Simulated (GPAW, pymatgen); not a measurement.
# The cell of MgB₂ by three functionals, against the measured one

MgB₂ (space group P6/mmm, No. 191), with a = 3.082 Å and c = 3.515 Å, as measured (Physical Review, Serie 3. B - Condensed Matter 63, 2245221 (2001)). The cell and the atoms were relaxed at zero pressure with three functionals in GPAW.

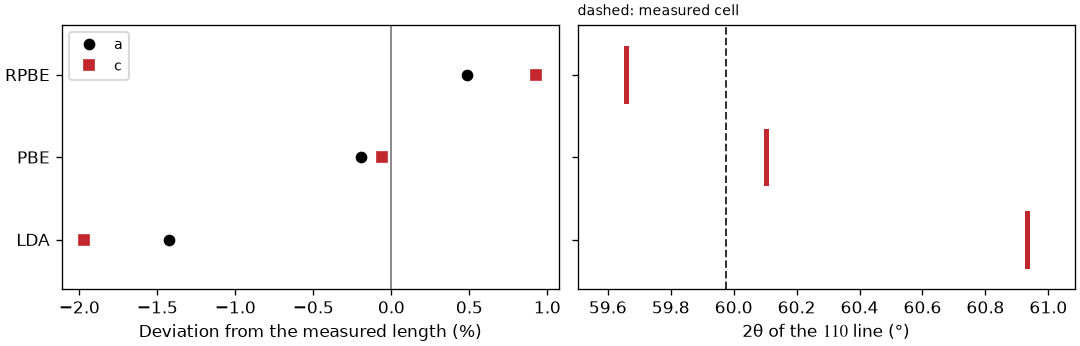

PBE comes closest to the measured volume (−0.4 %); LDA gives the smallest cell (−4.7 %) and RPBE the largest (+1.9 %). In a powder pattern that matters: with Cu Kα₁ radiation (1.5406 Å) the (110) line stands at 59.98° for the measured cell and between 59.66° and 60.93° for the computed ones. The computed cells leave out thermal expansion and zero-point motion, which usually make a real cell slightly larger; the temperature of the measurement isn't recorded.

| functional | a (Å) | c (Å) | volume (%) |
| --- | --- | --- | --- |
| measured | 3.082 | 3.515 |  |
| LDA | 3.038 | 3.445 | −4.7 |
| PBE | 3.076 | 3.513 | −0.4 |
| RPBE | 3.097 | 3.547 | +1.9 |

Wall times of the underlying runs (MgB2), on shared hosts:

| program | run | level | atoms | k-mesh | cutoff | hardware | wall time |
| --- | --- | --- | --- | --- | --- | --- | --- |
| pymatgen | X-ray powder pattern | – | – | – | – | 3 threads of Intel Xeon at 2.80GHz (Skylake/Cascade Lake) | 4.3 s |
| GPAW | relaxation | LDA | 3 | 12×12×9 | 700 eV | 4 MPI ranks of Arm Neoverse V1 | 41 s |
| GPAW | relaxation | PBE | 3 | 12×12×9 | 700 eV | 4 MPI ranks of Arm Neoverse V1 | 22 s |
| GPAW | relaxation | RPBE | 3 | 12×12×9 | 700 eV | 4 MPI ranks of Arm Neoverse V1 | 38 s |
